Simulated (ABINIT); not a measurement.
## FeSi$_{2}$: hubbard response calculation (part 1 of 3)

FeSi$_{2}$ (3 atoms in the cell), computed with Kohn-Sham DFT of a periodic cell, LDA, DFT+U, JTH PAW LDA v2.0, spin-polarised (ABINIT 10.8.3).

The structure derives from an entry of the Crystallography Open Database.

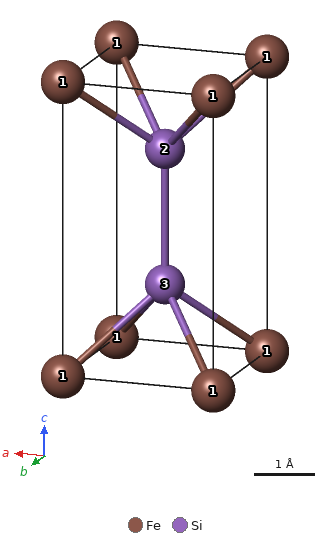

*The structure (ball-and-stick view of the cell of the calculation, seen at an oblique angle; atoms are numbered from 1 in the order of the input). An atom can appear more than once, as a periodic image.*

Near neighbours in the periodic cell (some may lie outside the picture): Fe has 8 Si at 2.35 Å; Si has 4 Fe at 2.35 Å and 1 Si at 2.36 Å.

**The input**
```
# Datasets
ndtset 2

# Pseudopotentials
pp_dirpath "./"
pseudos "Fe.LDA_PW-JTH.xml, Si.LDA_PW-JTH.xml"

# Structure
acell 2.684 2.684 5.128 Angstrom
rprim
     1.0000000000     0.0000000000     0.0000000000
     0.0000000000     1.0000000000     0.0000000000
     0.0000000000     0.0000000000     1.0000000000
ntypat 2
znucl 26 14
natom 3
typat 1 2 2
xred
            0.0            0.0            0.0
            1/2            1/2   0.7300000000
            1/2            1/2   0.2700000000

# Plane-wave basis
ecut 26.0
pawecutdg 48.0

# k points
kptopt 2
ngkpt 5 5 2
nshiftk 1
shiftk 0.0 0.0 0.0

# Exchange and correlation
ixc 7

# Bands and occupations
nband 17
occopt 3
tsmear 0.05 eV

# Spin
nsppol 2
spinat
     0.0000000000     0.0000000000     3.0000000000
     0.0000000000     0.0000000000     0.0000000000
     0.0000000000     0.0000000000     0.0000000000
nsym 1

# DFT+U
usepawu 1
lpawu 2 -1
upawu 4.0 0.0 eV
jpawu 0.0 0.0 eV
dmatpuopt 2

# SCF cycle
nstep 120
tolvrs 1.0e-9

# Output
prteig 0
prtebands 0
prtden 0
prtwf 0

# Linear response
irdwfk 1
macro_uj 1
pawujat 1
pawujv1 -0.1 eV
pawujv2 0.1 eV
```

**File gs.abi**
```
# Pseudopotentials
pp_dirpath "./"
pseudos "Fe.LDA_PW-JTH.xml, Si.LDA_PW-JTH.xml"

# Structure
acell 2.684 2.684 5.128 Angstrom
rprim
     1.0000000000     0.0000000000     0.0000000000
     0.0000000000     1.0000000000     0.0000000000
     0.0000000000     0.0000000000     1.0000000000
ntypat 2
znucl 26 14
natom 3
typat 1 2 2
xred
            0.0            0.0            0.0
            1/2            1/2   0.7300000000
            1/2            1/2   0.2700000000

# Plane-wave basis
ecut 26.0
pawecutdg 48.0

# k points
kptopt 2
ngkpt 5 5 2
nshiftk 1
shiftk 0.0 0.0 0.0

# Exchange and correlation
ixc 7

# Bands and occupations
nband 17
occopt 3
tsmear 0.05 eV

# Spin
nsppol 2
spinat
     0.0000000000     0.0000000000     3.0000000000
     0.0000000000     0.0000000000     0.0000000000
     0.0000000000     0.0000000000     0.0000000000
nsym 1

# DFT+U
usepawu 1
lpawu 2 -1
upawu 4.0 0.0 eV
jpawu 0.0 0.0 eV
dmatpuopt 2

# SCF cycle
nstep 120
tolvrs 1.0e-9

# Output
prteig 0
prtebands 0
prtden 0
```

Launched with:
```bash
abinit gs.abi > log 2>&1
ln -s gso_WFK runi_DS1_WFK
ln -s gso_WFK runi_DS2_WFK
abinit run.abi > log 2>&1
lruj runo_DS1_LRUJ.nc runo_DS2_LRUJ.nc > lruj.log 2>&1
```

**The program's output**
```
.Version 10.8.3 of ABINIT
 DATASET    1 : space group P1 (#  1); Bravais aP (primitive triclinic)
================================================================================
 Values of the parameters that define the memory need for DATASET  1.
     intxc =       0    ionmov =       0      iscf =      17    lmnmax =      18
     lnmax =       6     mgfft =      48  mpssoang =       3    mqgrid =    3023
     natom =       3  nloc_mem =       2    nspden =       2   nspinor =       1
    nsppol =       2      nsym =       1    n1xccc =       1    ntypat =       2
    occopt =       3   xclevel =       1
       mpw =        1590          nfft =       27648          nkpt =          26
 PAW method is used; the additional fine FFT grid is defined by:
   mgfftf=        64    nfftf =     65536
================================================================================
================================================================================

 DATASET    2 : space group P1 (#  1); Bravais aP (primitive triclinic)
================================================================================
 Values of the parameters that define the memory need for DATASET  2.
     intxc =       0    ionmov =       0      iscf =      17    lmnmax =      18
     lnmax =       6     mgfft =      48  mpssoang =       3    mqgrid =    3023
     natom =       3  nloc_mem =       2    nspden =       2   nspinor =       1
    nsppol =       2      nsym =       1    n1xccc =       1    ntypat =       2
    occopt =       3   xclevel =       1
       mpw =        1590          nfft =       27648          nkpt =          26
 PAW method is used; the additional fine FFT grid is defined by:
   mgfftf=        64    nfftf =     65536
================================================================================
================================================================================

--------------------------------------------------------------------------------
------------- Echo of variables that govern the present computation ------------
--------------------------------------------------------------------------------
 -outvars: echo values of preprocessed input variables --------
            acell      5.0720249219E+00  5.0720249219E+00  9.6905155737E+00 Bohr
              amu      5.58470000E+01  2.80855000E+01
         atvshift1      -0.00367   -0.00367   -0.00367   -0.00367   -0.00367
                        -0.00367   -0.00367   -0.00367   -0.00367   -0.00367
                         0.00000    0.00000    0.00000    0.00000    0.00000
                         0.00000    0.00000    0.00000    0.00000    0.00000
                         0.00000    0.00000    0.00000    0.00000    0.00000
                         0.00000    0.00000    0.00000    0.00000    0.00000
         atvshift2       0.00367    0.00367    0.00367    0.00367    0.00367
                         0.00367    0.00367    0.00367    0.00367    0.00367
                         0.00000    0.00000    0.00000    0.00000    0.00000
                         0.00000    0.00000    0.00000    0.00000    0.00000
                         0.00000    0.00000    0.00000    0.00000    0.00000
                         0.00000    0.00000    0.00000    0.00000    0.00000
           diemix      4.50000000E-01
             ecut      2.60000000E+01 Hartree
           irdwfk           1
              ixc           7
           jdtset        1    2
           kptopt           2
         kptrlatt        5    0    0      0    5    0      0    0    2
          kptrlen      1.93810311E+01
            lpawu           2      -1
         macro_uj        1
            natom           3
            nband          17
        natvshift        5
           ndtset           2
            ngfft          24      24      48
          ngfftdg          32      32      64
             nkpt          26
           nspden           2
           nsppol           2
            nstep         120
             nsym           1
           ntypat           2
           occopt           3
        pawecutdg      4.80000000E+01 Hartree
           pawujv1    -3.6749322176E-03 Hartree
           pawujv2     3.6749322176E-03 Hartree
           prtden           0
        prtebands           0
           prteig           0
            prtwf           0
          spgroup           1
           spinat      0.0000000000E+00  0.0000000000E+00  3.0000000000E+00
                       0.0000000000E+00  0.0000000000E+00  0.0000000000E+00
                       0.0000000000E+00  0.0000000000E+00  0.0000000000E+00
           tolvrs      1.00000000E-09
           tsmear      1.83746611E-03 Hartree
            typat      1  2  2
            upawu      1.46997289E-01  0.00000000E+00 Hartree
          usepawu           1
           useylm           1
           xangst      0.0000000000E+00  0.0000000000E+00  0.0000000000E+00
                       1.3420000000E+00  1.3420000000E+00  3.7434400000E+00
                       1.3420000000E+00  1.3420000000E+00  1.3845600000E+00
            xcart      0.0000000000E+00  0.0000000000E+00  0.0000000000E+00
                       2.5360124610E+00  2.5360124610E+00  7.0740763688E+00
                       2.5360124610E+00  2.5360124610E+00  2.6164392049E+00
             xred      0.0000000000E+00  0.0000000000E+00  0.0000000000E+00
                       5.0000000000E-01  5.0000000000E-01  7.3000000000E-01
                       5.0000000000E-01  5.0000000000E-01  2.7000000000E-01
            znucl       26.00000   14.00000

================================================================================

 chkinp: Checking input parameters for consistency, jdtset=   1.

 chkinp: Checking input parameters for consistency, jdtset=   2.

================================================================================
== DATASET  1 ==================================================================

--- !DatasetInfo
iteration_state: {dtset: 1, }
dimensions: {natom: 3, nkpt: 26, mband: 17, nsppol: 2, nspinor: 1, nspden: 2, mpw: 1590, }
cutoff_energies: {ecut:  26.0, pawecutdg:  48.0, }
electrons: {nelect:   2.40000000E+01, charge:   0.00000000E+00, occopt:   3.00000000E+00, tsmear:   1.83746611E-03, }
meta: {optdriver: 0, ionmov: 0, optcell: 0, iscf: 17, paral_kgb: 0, }
...

 Exchange-correlation functional for the present dataset will be:
  LDA: Perdew-Wang 92 LSD fit to Ceperley-Alder data - ixc=7
  J.P.Perdew and Y.Wang, PRB 45, 13244 (1992)

 Real(R)+Recip(G) space primitive vectors, cartesian coordinates (Bohr,Bohr^-1):
 R(1)=  5.0720249  0.0000000  0.0000000  G(1)=  0.1971599  0.0000000  0.0000000
 R(2)=  0.0000000  5.0720249  0.0000000  G(2)=  0.0000000  0.1971599  0.0000000
 R(3)=  0.0000000  0.0000000  9.6905156  G(3)=  0.0000000  0.0000000  0.1031937
 Unit cell volume ucvol=  2.4929275E+02 bohr^3
 Angles (23,13,12)=  9.00000000E+01  9.00000000E+01  9.00000000E+01 degrees

 Coarse grid specifications (used for wave-functions):

 getcut: wavevector=  0.0000  0.0000  0.0000  ngfft=  24  24  48
         ecut(hartree)=     26.000   => boxcut(ratio)=   2.06147

 Fine grid specifications (used for densities):

 getcut: wavevector=  0.0000  0.0000  0.0000  ngfft=  32  32  64
         ecut(hartree)=     48.000   => boxcut(ratio)=   2.02294

--- Pseudopotential description ------------------------------------------------
- pspini: atom type   1  psp file is ./Fe.LDA_PW-JTH.xml
 Pseudopotential format is: paw10
 basis_size (lnmax)=  6 (lmn_size= 18), orbitals=   0   0   1   1   2   2
 Spheres core radius: rc_sph= 2.11531574
 Shapefunction is SIN type: shapef(r)=[sin(pi*r/rshp)/(pi*r/rshp)]**2
 Radius for shape functions =  1.80687083
 Compensation charge density is not taken into account in XC energy/potential

- pspini: atom type   2  psp file is ./Si.LDA_PW-JTH.xml
 Pseudopotential format is: paw10
 basis_size (lnmax)=  4 (lmn_size=  8), orbitals=   0   0   1   1
 Spheres core radius: rc_sph= 1.90944987
 Shapefunction is BESSEL type: shapef(r,l)=aa(1,l)*jl(q(1,l)*r)+aa(2,l)*jl(q(2,l)*r)
 Radius for shape functions =  1.60149249
 Compensation charge density is not taken into account in XC energy/potential

   9.18483174E+02                                ecore*ucvol(ha*bohr**3)
--------------------------------------------------------------------------------

-inwffil : will read wavefunctions from disk file runi_DS1_WFK

 ******************************************
 DFT+U Method used: FLL
 ******************************************

================================================================================

--- !BeginCycle
iteration_state: {dtset: 1, }
solver: {iscf: 17, nstep: 120, nline: 4, wfoptalg: 10, }
tolerances: {tolvrs: 1.00E-09, }
...

     iter   Etot(hartree)      deltaE(h)  residm     nres2   difmagsph maxmagsph
 ETOT  1  -132.51285890914    -1.325E+02 1.007E-04 4.121E-02 1.358E+00 1.358E+00
 ETOT  2  -132.51294766317    -8.875E-05 1.109E-04 1.070E-01 9.101E-03 1.367E+00
 ETOT  3  -132.51279540460     1.523E-04 4.311E-05 6.682E-05 5.224E-03 1.362E+00
 ETOT  4  -132.51280157028    -6.166E-06 9.218E-05 1.580E-04 2.925E-04 1.362E+00
 ETOT  5  -132.51280114621     4.241E-07 2.007E-05 1.791E-05 5.014E-05 1.361E+00
 ETOT  6  -132.51280113808     8.134E-09 8.680E-05 5.248E-06 6.149E-05 1.361E+00
 ETOT  7  -132.51280113886    -7.776E-10 1.662E-05 1.950E-06 1.003E-04 1.361E+00
 ETOT  8  -132.51280114241    -3.553E-09 7.202E-05 4.643E-07 7.322E-05 1.361E+00
 ETOT  9  -132.51280114463    -2.223E-09 1.250E-05 1.825E-07 2.536E-05 1.361E+00
 ETOT 10  -132.51280114701    -2.382E-09 5.826E-05 4.877E-08 5.151E-05 1.361E+00
 ETOT 11  -132.51280114758    -5.645E-10 8.824E-06 1.135E-08 1.426E-05 1.361E+00
 ETOT 12  -132.51280114777    -1.903E-10 4.641E-05 5.533E-09 2.070E-06 1.361E+00
 ETOT 13  -132.51280114784    -6.600E-11 6.861E-06 1.561E-09 1.045E-06 1.361E+00
 ETOT 14  -132.51280114786    -2.836E-11 3.646E-05 8.978E-11 2.491E-06 1.361E+00

 At SCF step   14       nres2   =  8.98E-11 < tolvrs=  1.00E-09 =>converged.

 Cartesian components of stress tensor (hartree/bohr^3)
  sigma(1 1)= -4.33398303E-05  sigma(3 2)= -3.24370345E-12
  sigma(2 2)= -4.33463011E-05  sigma(3 1)= -1.30958492E-10
  sigma(3 3)=  1.81745675E-04  sigma(2 1)=  3.23333828E-10

--- !ResultsGS
iteration_state: {dtset: 1, }
comment   : Summary of ground state results
lattice_vectors:
- [  5.0720249,   0.0000000,   0.0000000, ]
- [  0.0000000,   5.0720249,   0.0000000, ]
- [  0.0000000,   0.0000000,   9.6905156, ]
lattice_lengths: [   5.07202,    5.07202,    9.69052, ]
lattice_angles: [ 90.000,  90.000,  90.000, ] # degrees, (23, 13, 12)
lattice_volume:   2.4929275E+02
convergence: {deltae: -2.836E-11, res2:  8.978E-11, residm:  3.646E-05, diffor: null, }
etotal    :  -1.32512801E+02
entropy   :   0.00000000E+00
fermie    :   3.74223464E-01
cartesian_stress_tensor: # hartree/bohr^3
- [ -4.33398303E-05,   3.23333828E-10,  -1.30958492E-10, ]
- [  3.23333828E-10,  -4.33463011E-05,  -3.24370345E-12, ]
- [ -1.30958492E-10,  -3.24370345E-12,   1.81745675E-04, ]
pressure_GPa:  -9.3225E-01
xred      :
- [  0.0000E+00,   0.0000E+00,   0.0000E+00, Fe]
- [  5.0000E-01,   5.0000E-01,   7.3000E-01, Si]
- [  5.0000E-01,   5.0000E-01,   2.7000E-01, Si]
cartesian_forces: # hartree/bohr
- [ -3.56063686E-09,  -1.78079682E-09,   4.41062342E-09, ]
- [  5.44592229E-10,   5.18700593E-10,  -1.93194937E-04, ]
- [  3.01604463E-09,   1.26209622E-09,   1.93190527E-04, ]
force_length_stats: {min:   5.94163034E-09, max:   1.93194937E-04, mean:   1.28797135E-04, }
...

 Integrated electronic and magnetization densities in atomic spheres:
 ------------------------------------------------------------------------------------------------------------
 Radius=ratsph(iatom), smearing ratsm=  0.0000. Diff(up-dn)=approximate z local magnetic moment.
    Atom    Radius    up_density   dn_density  Total(up+dn)  Diff(up-dn)
    1 Fe   2.11532     8.089575     6.728419     14.817993     1.361156
    2 Si   1.90945     0.757723     0.808622      1.566346    -0.050899
    3 Si   1.90945     0.757723     0.808622      1.566345    -0.050899
 ------------------------------------------------------------------------------------------------------------
  Sum:                 9.605022     8.345663     17.950684     1.259359
 Total magnetization (from the atomic spheres):                1.259359
 Total magnetization (exact up - dn):                          1.117724

 ---------- DFT+U DATA ---------------------------------------------------

 ====== For Atom     1, occupations for correlated orbitals. lpawu =   2

 Atom   1. Occ. for lpawu and for spin  1 =   3.76259
 Atom   1. Occ. for lpawu and for spin  2 =   2.38644
 => On atom   1,  local Mag. for lpawu is       -1.376151

 == Occupation matrix for correlated orbitals:

 Occupation matrix for spin  1
     0.73887   -0.00000   -0.00000   -0.00000   -0.00000
    -0.00000    0.70673    0.00000    0.00000    0.00000
    -0.00000    0.00000    0.78401   -0.00000   -0.00000
    -0.00000    0.00000   -0.00000    0.70673   -0.00000
    -0.00000    0.00000   -0.00000   -0.00000    0.82625

 Occupation matrix for spin  2
     0.69327    0.00000   -0.00000    0.00000    0.00000
     0.00000    0.42653   -0.00000    0.00000   -0.00000
    -0.00000   -0.00000    0.56970    0.00000   -0.00000
     0.00000    0.00000    0.00000    0.42653   -0.00000
     0.00000   -0.00000   -0.00000   -0.00000    0.27041

 ---------- calculate U, (J) start ----------

 All pawujat  ok and equal to   1
 macro_uj=1 and nspden=2: standard determination of Hubbard U-parameter

*********************************************************************
************************  Linear Response U  ************************

 Info printed for perturbed atom:    1

  Perturbations           Occupations
 --------------- -----------------------------
    alpha [eV]     Unscreened      Screened
 --------------- -----------------------------
   0.0000000000   6.1370207115   6.1370207115
  -0.1000000000   6.1566692109   6.1490242264

                    Scalar response functions:
                    Chi0 [eV^-1]:     -0.43663
                    Chi [eV^-1]:      -0.12004

 The scalar U from the two-point regression scheme is   6.04064 eV.
*********************************************************************
*********************************************************************
Note: For more reliable linear regressions of the response
matrices, it is advised that you have more than two points.
See the LRUJ protocol for more information.

 URES      ii    nat       r_max    U(J)[eV]   U_ASA[eV]   U_inf[eV]
 URES       1      1     0.00000     1.51016     1.21499     1.06332
 URES       2      8    12.05640     5.29488     4.25998     3.72820
 URES       3     27    12.05640     5.81720     4.68021     4.09597
 URES       4     64    24.11280     5.94628     4.78406     4.18686
 URES       5    125    24.11280     5.99232     4.82110     4.21927
 URES       6    216    36.16920     6.01268     4.83748     4.23361

 ---------- calculate U, (J) end --------------

================================================================================
```
